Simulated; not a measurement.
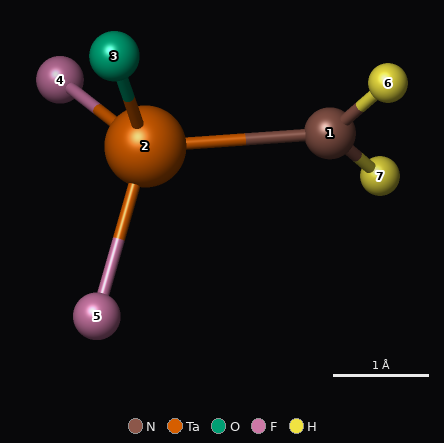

Figure 1. The starting structure (ball-and-stick view, seen at a tilt; atoms are numbered from 1 in the order of the input). Sticks mark near contacts. Bond lengths as drawn: F–Ta 1.88 Å, H–N 1.01 Å, N–Ta 1.96 Å and O–Ta 1.71 Å.

Molecular dynamics, with input and output: TaNH2OF2

TaNH2OF2, SMILES [NH2][Ta](=[O])([F])[F], computed with RKS revPBE/def2-SVP.

The geometry comes from this level: PBE0-D4/def2-TZVP. Figures and captions count atoms from 1; the log counts them from 0 in places.

## The input
```yaml
crystal:
  periodic: [false, false, false]
  atoms:
    - {symbol: N, position_ang: [-0.883191, 0.605158, 0.524020]}
    - {symbol: Ta, position_ang: [0.564495, -0.398260, -0.336620]}
    - {symbol: O, position_ang: [0.227984, -2.031659, 0.050951]}
    - {symbol: F, position_ang: [0.530437, -0.149877, -2.203312]}
    - {symbol: F, position_ang: [2.236846, 0.108263, 0.366253]}
    - {symbol: H, position_ang: [-1.628759, 0.188392, 1.061093]}
    - {symbol: H, position_ang: [-0.986712, 1.609985, 0.491815]}
basis:
  gaussian: {orbitals: def2-SVP}
hamiltonian: {xc: {name: revPBE}}
md: {timestep: 2 fs, n_steps: 20, ensemble: nvt_nose_hoover, temperature: 1000, initial_velocities: maxwell_boltzmann, seed: 223}
```

Machine: 4 threads of Arm Neoverse V1, 23 GiB of memory available, shared host.

Command:
```bash
dft run in.yaml --threads 4 --pin off --events-out ev --progress --plain --max-ram 10444MiB
```

## Output
```
Functional definition: revPBE
  name "revPBE"
  cite "Zhang & Yang, Phys. Rev. Lett. 80, 890 (1998) doi:10.1103/PhysRevLett.80.890"
  cite "Perdew, Burke & Ernzerhof, Phys. Rev. Lett. 77, 3865 (1996) doi:10.1103/PhysRevLett.77.3865"
  parameter kappa = 1.245
  parameter beta = 0.06672455060314922
  exchange = pbe_x(kappa = kappa, mu = beta*pi^2/3)
  correlation = pbe_c(beta = beta)
1031 factors; their error is unknown
mean field evaluation 1: about -10535.4021 eV, gradient 1.0e2 eV
mean field evaluation 2: about -10303.0387 eV, gradient 3.0e2 eV
mean field evaluation 4: about -10550.3286 eV, gradient 4.5e1 eV
mean field evaluation 8: about -10553.8412 eV, gradient 1.6e0 eV
mean field evaluation 16: about -10553.7894 eV, gradient 3.7e-4 eV
mean field -10553.78942554 eV, -387.8446077732 hartree, gradient 6.4e-5 eV, S^2 0.000000; 0 other end points of the search recorded, 0 dependent functions left out
the calculation of the forces begins
reference -10553.78950239 eV, -387.8446105975 hartree; 24, 24 occupied and 74, 74 virtual orbitals, 1031 factors
md step     0: t =     0.00 fs  T =  1000.0 K  F+E_penalty+E_count = -10553.78942554 eV  E_kin = 0.646300 eV  conserved = -10553.14312554 eV  (29 SCF iters)
these checks for a lower state are left out or cut short: starts, cluster_reference, orbital_swaps, neighbouring_geometries, increment
1031 factors; their error is unknown
mean field -10553.75312632 eV, -387.8432738013 hartree, gradient 1.4e-5 eV, S^2 0.000000; 0 other end points of the search recorded, 0 dependent functions left out
[... from here on the field's lines of each further geometry are left out, up to the last ...]
md step     1: t =     2.00 fs  T =   936.5 K  F+E_penalty+E_count = -10553.75312632 eV  E_kin = 0.605260 eV  conserved = -10553.14787016 eV  (37 SCF iters)
md step     2: t =     4.00 fs  T =   754.7 K  F+E_penalty+E_count = -10553.62186134 eV  E_kin = 0.487747 eV  conserved = -10553.13415453 eV  (38 SCF iters)
md step     3: t =     6.00 fs  T =   668.1 K  F+E_penalty+E_count = -10553.57155817 eV  E_kin = 0.431814 eV  conserved = -10553.13989969 eV  (31 SCF iters)
md step     4: t =     8.00 fs  T =   642.7 K  F+E_penalty+E_count = -10553.54793708 eV  E_kin = 0.415408 eV  conserved = -10553.13290244 eV  (32 SCF iters)
md step     5: t =    10.00 fs  T =   696.7 K  F+E_penalty+E_count = -10553.59522121 eV  E_kin = 0.450253 eV  conserved = -10553.14568709 eV  (31 SCF iters)
md step     6: t =    12.00 fs  T =   668.5 K  F+E_penalty+E_count = -10553.57542177 eV  E_kin = 0.432065 eV  conserved = -10553.14453715 eV  (31 SCF iters)
md step     7: t =    14.00 fs  T =   563.4 K  F+E_penalty+E_count = -10553.50068928 eV  E_kin = 0.364102 eV  conserved = -10553.13829203 eV  (32 SCF iters)
md step     8: t =    16.00 fs  T =   469.0 K  F+E_penalty+E_count = -10553.44546474 eV  E_kin = 0.303130 eV  conserved = -10553.14459535 eV  (31 SCF iters)
md step     9: t =    18.00 fs  T =   387.2 K  F+E_penalty+E_count = -10553.37135036 eV  E_kin = 0.250251 eV  conserved = -10553.12393949 eV  (31 SCF iters)
md step    10: t =    20.00 fs  T =   480.6 K  F+E_penalty+E_count = -10553.45570571 eV  E_kin = 0.310642 eV  conserved = -10553.14863248 eV  (30 SCF iters)
md step    11: t =    22.00 fs  T =   499.9 K  F+E_penalty+E_count = -10553.45686996 eV  E_kin = 0.323106 eV  conserved = -10553.13828979 eV  (31 SCF iters)
md step    12: t =    24.00 fs  T =   492.8 K  F+E_penalty+E_count = -10553.46089684 eV  E_kin = 0.318516 eV  conserved = -10553.14800943 eV  (31 SCF iters)
md step    13: t =    26.00 fs  T =   356.3 K  F+E_penalty+E_count = -10553.36127748 eV  E_kin = 0.230263 eV  conserved = -10553.13770109 eV  (32 SCF iters)
md step    14: t =    28.00 fs  T =   234.6 K  F+E_penalty+E_count = -10553.27908553 eV  E_kin = 0.151632 eV  conserved = -10553.13497605 eV  (32 SCF iters)
md step    15: t =    30.00 fs  T =   227.3 K  F+E_penalty+E_count = -10553.27374433 eV  E_kin = 0.146911 eV  conserved = -10553.13510650 eV  (32 SCF iters)
md step    16: t =    32.00 fs  T =   327.2 K  F+E_penalty+E_count = -10553.33637170 eV  E_kin = 0.211474 eV  conserved = -10553.13419266 eV  (32 SCF iters)
md step    17: t =    34.00 fs  T =   501.9 K  F+E_penalty+E_count = -10553.46292050 eV  E_kin = 0.324387 eV  conserved = -10553.14950627 eV  (31 SCF iters)
md step    18: t =    36.00 fs  T =   533.6 K  F+E_penalty+E_count = -10553.46921240 eV  E_kin = 0.344856 eV  conserved = -10553.13757063 eV  (33 SCF iters)
md step    19: t =    38.00 fs  T =   487.3 K  F+E_penalty+E_count = -10553.44222219 eV  E_kin = 0.314928 eV  conserved = -10553.14285677 eV  (39 SCF iters)
the calculation of the forces begins
reference -10553.38485802 eV, -387.8297401910 hartree; 24, 24 occupied and 74, 74 virtual orbitals, 1031 factors
1031 factors; their error is unknown
mean field evaluation 192: about -10552.4311 eV, gradient 2.0e1 eV
mean field -10553.38478192 eV, -387.8297373944 hartree, gradient 2.1e-5 eV, S^2 0.000000; 1 other end points of the search recorded, 0 dependent functions left out
the calculation of the forces begins
reference -10553.38485802 eV, -387.8297401910 hartree; 24, 24 occupied and 74, 74 virtual orbitals, 1031 factors
md step    20: t =    40.00 fs  T =   423.4 K  F+E_penalty+E_count = -10553.38478192 eV  E_kin = 0.273621 eV  conserved = -10553.12895267 eV  (33 SCF iters)
```

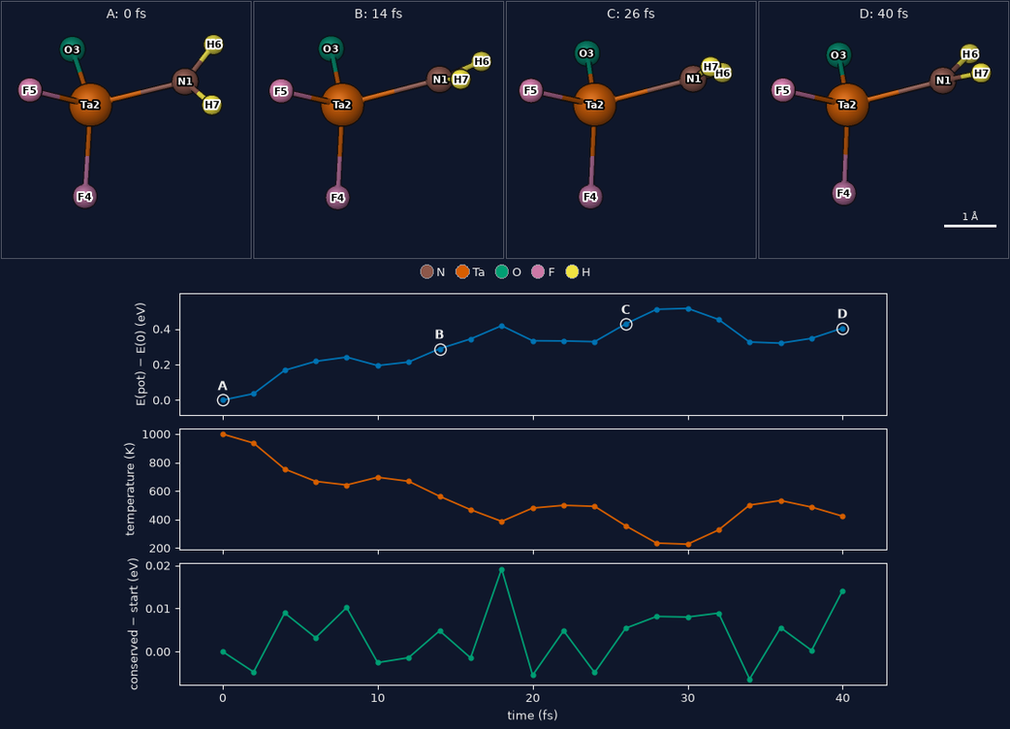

Figure 2. Frames of the molecular dynamics (ball-and-stick, seen at a tilt) above the curves, on which the letters mark them. The trajectory kept here has 21 frames over 40 fs. The temperature starts at 1000 K, ranges from 227 to 1000 K and averages 415 K over the second half. The potential energy ends 0.405 eV above its first value. The conserved quantity stays within 0.026 eV. After an unweighted best fit of the last frame on the first, the root-mean-square displacement is 0.27 Å, and H7 has moved furthest (0.43 Å).

```
Total energy: -10553.38485802 eV, -387.8297401910 hartree
Atom 0 at    -0.946507     0.498083     0.488723 Å, force    -2.926803     0.565312     1.781921 eV/Å
Atom 1 at     0.587912    -0.378414    -0.325961 Å, force     0.485524    -1.153440     0.642762 eV/Å
Atom 2 at     0.023305    -2.021405    -0.066263 Å, force     0.887103     0.681980     0.084594 eV/Å
Atom 3 at     0.436771    -0.277487    -2.194736 Å, force     0.091198     0.390865    -0.727691 eV/Å
Atom 4 at     2.351475     0.147452     0.371168 Å, force    -0.981138    -0.463327    -0.296486 eV/Å
Atom 5 at    -1.791520    -0.113568     0.716485 Å, force     1.269644     0.171822    -0.593577 eV/Å
Atom 6 at    -1.294259     1.341067     1.019685 Å, force     1.174471    -0.193212    -0.891522 eV/Å
Dipole moment:    -0.385252     0.591264     0.315380 e Å
```

## Trajectory as extended XYZ (Å, eV, eV/Å), 21 frames, from step=0 to step=20
```
7
Properties=species:S:1:pos:R:3:forces:R:3 step=0 time_fs=0.0 energy=-10553.78943 temperature=1000.0
N    -0.8832    0.6052    0.5240    0.1582  -0.2117  -0.0838
Ta    0.5645   -0.3983   -0.3366    0.1405   0.8592  -0.1799
O     0.2280   -2.0317    0.0510   -0.3150  -1.3988   0.3498
F     0.5304   -0.1499   -2.2033   -0.0525   0.0742  -0.8378
F     2.2368    0.1083    0.3663    0.7397   0.1940   0.3548
H    -1.6288    0.1884    1.0611   -0.5715  -0.2342   0.4030
H    -0.9867    1.6100    0.4918   -0.0994   0.7173  -0.0060
7
Properties=species:S:1:pos:R:3:forces:R:3 step=1 time_fs=2.0 energy=-10553.75313 temperature=936.5
N    -0.9037    0.5941    0.5292    0.6201   0.5423  -0.3385
Ta    0.5687   -0.3958   -0.3356   -0.6381   0.0365  -0.1129
O     0.2059   -2.0397    0.0515   -0.1037  -0.6221   0.1280
F     0.5250   -0.1568   -2.2088   -0.0426   0.0781  -0.6626
F     2.2332    0.1092    0.3594    1.0128   0.2893   0.4924
H    -1.6777    0.1148    0.9906   -0.2818   0.4831   0.2111
H    -0.8789    1.6390    0.5269   -0.5667  -0.8072   0.2825
7
Properties=species:S:1:pos:R:3:forces:R:3 step=2 time_fs=4.0 energy=-10553.62186 temperature=754.7
N    -0.9226    0.5846    0.5334    0.6519   0.2513  -0.2779
Ta    0.5727   -0.3934   -0.3346   -1.4079  -0.8063  -0.0795
O     0.1835   -2.0492    0.0524    0.1490   0.1762  -0.0956
F     0.5195   -0.1636   -2.2156   -0.0275   0.0736  -0.4362
F     2.2316    0.1107    0.3536    1.2212   0.3614   0.6025
H    -1.7374    0.0598    0.9282    0.4895   1.2613  -0.0774
H    -0.7927    1.6372    0.5727   -1.0762  -1.3175   0.3640
7
Properties=species:S:1:pos:R:3:forces:R:3 step=3 time_fs=6.0 energy=-10553.57156 temperature=668.1
N    -0.9396    0.5757    0.5369    1.0837  -0.8309  -0.6363
Ta    0.5764   -0.3911   -0.3336   -2.0585  -1.5600  -0.0957
O     0.1615   -2.0583    0.0531    0.4110   0.9017  -0.2982
F     0.5139   -0.1702   -2.2233   -0.0083   0.0601  -0.1728
F     2.2325    0.1129    0.3491    1.3288   0.3968   0.6702
H    -1.7784    0.0530    0.8628    0.3888   1.1960   0.1167
H    -0.7477    1.5848    0.6326   -1.1457  -0.1636   0.4161
7
Properties=species:S:1:pos:R:3:forces:R:3 step=4 time_fs=8.0 energy=-10553.54794 temperature=642.7
N    -0.9537    0.5645    0.5386    1.9681  -1.4667  -1.2533
Ta    0.5797   -0.3891   -0.3326   -2.5204  -2.1165  -0.1472
O     0.1405   -2.0652    0.0530    0.6534   1.4708  -0.4648
F     0.5083   -0.1767   -2.2313    0.0149   0.0395   0.0983
F     2.2361    0.1159    0.3458    1.3255   0.3895   0.6892
H    -1.8045    0.0920    0.8019   -0.6499   0.3659   0.5243
H    -0.7466    1.5263    0.7083   -0.7916   1.3174   0.5535
7
Properties=species:S:1:pos:R:3:forces:R:3 step=5 time_fs=10.0 energy=-10553.59522 temperature=696.7
N    -0.9624    0.5493    0.5369    2.0302  -0.0205  -0.8423
Ta    0.5825   -0.3876   -0.3317   -2.7712  -2.4103  -0.2010
O     0.1210   -2.0686    0.0518    0.8536   1.8192  -0.5849
F     0.5027   -0.1831   -2.2392    0.0414   0.0171   0.3421
F     2.2424    0.1197    0.3440    1.2268   0.3429   0.6614
H    -1.8555    0.1450    0.7610   -0.6919   0.0014   0.4555
H    -0.7758    1.5181    0.8053   -0.6889   0.2501   0.1692
7
Properties=species:S:1:pos:R:3:forces:R:3 step=6 time_fs=12.0 energy=-10553.57542 temperature=668.5
N    -0.9654    0.5341    0.5328    0.2323   1.2314   0.3657
Ta    0.5847   -0.3866   -0.3308   -2.7870  -2.4639  -0.2585
O     0.1036   -2.0676    0.0492    0.9964   1.9406  -0.6534
F     0.4972   -0.1895   -2.2463    0.0669  -0.0036   0.5496
F     2.2512    0.1243    0.3435    1.0380   0.2598   0.5901
H    -1.9330    0.1982    0.7376    0.8610   0.1338  -0.0385
H    -0.8314    1.5195    0.9088   -0.4075  -1.0981  -0.5549
7
Properties=species:S:1:pos:R:3:forces:R:3 step=7 time_fs=14.0 energy=-10553.50069 temperature=563.4
N    -0.9679    0.5222    0.5297   -0.8713   1.5226   0.8759
Ta    0.5862   -0.3862   -0.3299   -2.6300  -2.2921  -0.3126
O     0.0886   -2.0619    0.0450    1.0764   1.8583  -0.6709
F     0.4919   -0.1959   -2.2524    0.0876  -0.0217   0.7278
F     2.2621    0.1293    0.3442    0.7673   0.1465   0.4859
H    -1.9776    0.2564    0.7127    1.3755  -0.2790  -0.3065
H    -0.9027    1.4789    0.9911    0.1945  -0.9346  -0.7996
7
Properties=species:S:1:pos:R:3:forces:R:3 step=8 time_fs=16.0 energy=-10553.44547 temperature=469.0
N    -0.9727    0.5145    0.5291   -0.2215   0.8304   0.2931
Ta    0.5873   -0.3862   -0.3291   -2.3736  -1.8840  -0.3492
O     0.0762   -2.0517    0.0392    1.0876   1.5794  -0.6388
F     0.4867   -0.2024   -2.2569    0.1015  -0.0365   0.8731
F     2.2745    0.1347    0.3460    0.4437   0.0149   0.3644
H    -1.9696    0.3041    0.6760    0.1789  -1.0506  -0.3286
H    -0.9665    1.4024    1.0429    0.7834   0.5464  -0.2141
7
Properties=species:S:1:pos:R:3:forces:R:3 step=9 time_fs=18.0 energy=-10553.37135 temperature=387.2
N    -0.9781    0.5091    0.5292    0.9094   0.4418  -0.2515
Ta    0.5878   -0.3866   -0.3284   -1.9954  -1.2635  -0.3892
O     0.0664   -2.0377    0.0319    1.0133   1.0927  -0.5550
F     0.4817   -0.2089   -2.2597    0.1067  -0.0439   0.9662
F     2.2879    0.1401    0.3484    0.1105  -0.1171   0.2433
H    -1.9546    0.3115    0.6267   -1.1102  -1.4660  -0.3181
H    -1.0004    1.3468    1.0865    0.9658   1.3559   0.3043
7
Properties=species:S:1:pos:R:3:forces:R:3 step=10 time_fs=20.0 energy=-10553.45571 temperature=480.6
N    -0.9811    0.5049    0.5287   -0.2155   1.1224   0.4778
Ta    0.5879   -0.3873   -0.3278   -1.4694  -0.4870  -0.4532
O     0.0590   -2.0211    0.0232    0.8452   0.4049  -0.4212
F     0.4769   -0.2156   -2.2606    0.1025  -0.0394   0.9887
F     2.3015    0.1452    0.3513   -0.1959  -0.2335   0.1349
H    -1.9822    0.2628    0.5651    0.2789  -0.8203  -0.2481
H    -0.9974    1.3431    1.1418    0.6542   0.0529  -0.4789
7
Properties=species:S:1:pos:R:3:forces:R:3 step=11 time_fs=22.0 energy=-10553.45687 temperature=499.9
N    -0.9846    0.5038    0.5295   -0.9646   1.0323   0.6210
Ta    0.5876   -0.3882   -0.3273   -0.8994   0.4142  -0.5105
O     0.0537   -2.0034    0.0134    0.6061  -0.4104  -0.2491
F     0.4723   -0.2223   -2.2594    0.0917  -0.0254   0.9566
F     2.3148    0.1499    0.3546   -0.4717  -0.3350   0.0391
H    -1.9992    0.1826    0.4940    1.5085   0.0637   0.1292
H    -0.9692    1.3414    1.1788    0.1294  -0.7394  -0.9862
7
Properties=species:S:1:pos:R:3:forces:R:3 step=12 time_fs=24.0 energy=-10553.46090 temperature=492.8
N    -0.9908    0.5055    0.5320   -0.0220   0.0080  -0.3197
Ta    0.5872   -0.3889   -0.3269   -0.3422   1.3618  -0.5414
O     0.0498   -1.9867    0.0031    0.3297  -1.2495  -0.0593
F     0.4680   -0.2291   -2.2563    0.0771  -0.0042   0.8857
F     2.3271    0.1539    0.3579   -0.7170  -0.4240  -0.0457
H    -1.9583    0.1047    0.4277    0.9995   0.4258   0.5023
H    -0.9361    1.3113    1.1781   -0.3250  -0.1180  -0.4219
7
Properties=species:S:1:pos:R:3:forces:R:3 step=13 time_fs=26.0 energy=-10553.36128 temperature=356.3
N    -0.9971    0.5073    0.5336    1.9508  -0.8609  -1.4733
Ta    0.5867   -0.3893   -0.3266    0.2080   2.2112  -0.5389
O     0.0467   -1.9730   -0.0074    0.0586  -1.9923   0.1186
F     0.4637   -0.2359   -2.2514    0.0618   0.0242   0.7757
F     2.3379    0.1571    0.3611   -0.9221  -0.4982  -0.1197
H    -1.8791    0.0429    0.3805   -0.7990   0.0010   0.5777
H    -0.9154    1.2767    1.1612   -0.5581   1.1149   0.6600
7
Properties=species:S:1:pos:R:3:forces:R:3 step=14 time_fs=28.0 energy=-10553.27909 temperature=234.6
N    -0.9980    0.5067    0.5312    2.5643  -0.2249  -1.1283
Ta    0.5863   -0.3893   -0.3264    0.6966   2.7929  -0.4743
O     0.0438   -1.9641   -0.0177   -0.1447  -2.5170   0.2511
F     0.4596   -0.2426   -2.2449    0.0503   0.0611   0.6123
F     2.3470    0.1592    0.3641   -1.0711  -0.5516  -0.1824
H    -1.8304   -0.0189    0.3554   -1.3119  -0.0709   0.6741
H    -0.9160    1.2848    1.1696   -0.7836   0.5103   0.2474
7
Properties=species:S:1:pos:R:3:forces:R:3 step=15 time_fs=30.0 energy=-10553.27374 temperature=227.3
N    -0.9918    0.5055    0.5256    1.0777  -0.0079  -0.4473
Ta    0.5860   -0.3886   -0.3263    1.0276   2.9556  -0.3284
O     0.0404   -1.9612   -0.0273   -0.2184  -2.6950   0.3150
F     0.4556   -0.2493   -2.2371    0.0445   0.1059   0.4039
F     2.3538    0.1603    0.3667   -1.1686  -0.5857  -0.2369
H    -1.8318   -0.0836    0.3560    0.0559   0.8917   0.9665
H    -0.9466    1.3124    1.1875   -0.8187  -0.6648  -0.6727
7
Properties=species:S:1:pos:R:3:forces:R:3 step=16 time_fs=32.0 energy=-10553.33637 temperature=327.2
N    -0.9827    0.5042    0.5188    0.0270  -0.2032  -0.1990
Ta    0.5859   -0.3873   -0.3263    1.1783   2.6261  -0.1267
O     0.0366   -1.9649   -0.0362   -0.1401  -2.4430   0.3078
F     0.4516   -0.2558   -2.2285    0.0454   0.1565   0.1803
F     2.3583    0.1601    0.3689   -1.2290  -0.6036  -0.2842
H    -1.8311   -0.1142    0.3938    0.6349   1.1576   0.8511
H    -1.0087    1.3146    1.1797   -0.5163  -0.6904  -0.7293
7
Properties=species:S:1:pos:R:3:forces:R:3 step=17 time_fs=34.0 energy=-10553.46292 temperature=501.9
N    -0.9734    0.5024    0.5114    0.1637  -0.2997  -0.3579
Ta    0.5861   -0.3855   -0.3263    1.1592   1.8823   0.1051
O     0.0324   -1.9744   -0.0444    0.0629  -1.8126   0.2510
F     0.4477   -0.2619   -2.2195    0.0527   0.2114  -0.0458
F     2.3603    0.1588    0.3704   -1.2510  -0.6036  -0.3204
H    -1.8060   -0.1006    0.4642   -0.0622   0.2576   0.4050
H    -1.0908    1.2903    1.1438   -0.1253   0.3645  -0.0370
7
Properties=species:S:1:pos:R:3:forces:R:3 step=18 time_fs=36.0 energy=-10553.46921 temperature=533.6
N    -0.9637    0.4997    0.5031    0.3600   0.3082  -0.0894
Ta    0.5865   -0.3833   -0.3262    1.0042   0.8884   0.3353
O     0.0283   -1.9884   -0.0521    0.3393  -0.9717   0.1780
F     0.4439   -0.2677   -2.2105    0.0649   0.2703  -0.2797
F     2.3598    0.1561    0.3714   -1.2196  -0.5801  -0.3382
H    -1.7833   -0.0771    0.5504   -0.8568  -0.8677   0.0471
H    -1.1780    1.2800    1.1065    0.3079   0.9526   0.1469
7
Properties=species:S:1:pos:R:3:forces:R:3 step=19 time_fs=38.0 energy=-10553.44222 temperature=487.3
N    -0.9529    0.4979    0.4944   -1.5947   0.7111   1.0960
Ta    0.5871   -0.3808   -0.3262    0.7795  -0.1851   0.5195
O     0.0250   -2.0047   -0.0593    0.6329  -0.1054   0.1167
F     0.4403   -0.2729   -2.2021    0.0781   0.3318  -0.5185
F     2.3568    0.1523    0.3716   -1.1260  -0.5312  -0.3306
H    -1.7933   -0.0867    0.6388    0.3088  -0.4479  -0.2845
H    -1.2537    1.3061    1.0746    0.9214   0.2268  -0.5986
7
Properties=species:S:1:pos:R:3:forces:R:3 step=20 time_fs=40.0 energy=-10553.38478 temperature=423.4
N    -0.9465    0.4981    0.4887   -2.9268   0.5653   1.7819
Ta    0.5879   -0.3784   -0.3260    0.4855  -1.1534   0.6428
O     0.0233   -2.0214   -0.0663    0.8871   0.6820   0.0846
F     0.4368   -0.2775   -2.1947    0.0912   0.3909  -0.7277
F     2.3515    0.1475    0.3712   -0.9811  -0.4633  -0.2965
H    -1.7915   -0.1136    0.7165    1.2696   0.1718  -0.5936
H    -1.2943    1.3411    1.0197    1.1745  -0.1932  -0.8915
```

## Summary

- outcome: finished
- mean temperature over the second half: 415 K
- trajectory: 20 steps, 40 fs
- ensemble: nvt_nose_hoover
- temperature in the input: 1000 K
- time step: 2 fs
- potential energy (last step): −10553.3849 eV
- SCF solution under orbital rotations (last step): stable
- largest force (length of the vector) (last step): 3.473 eV/Å
- dipole moment (last step): 3.71 D
- wall time: 24 s (CPU time 80 s)
- peak memory: 0.14 GiB

## Notes

So short a trajectory is not equilibrated. The temperature stays far from the 1000 K of the thermostat over the second half: the run isn't equilibrated.
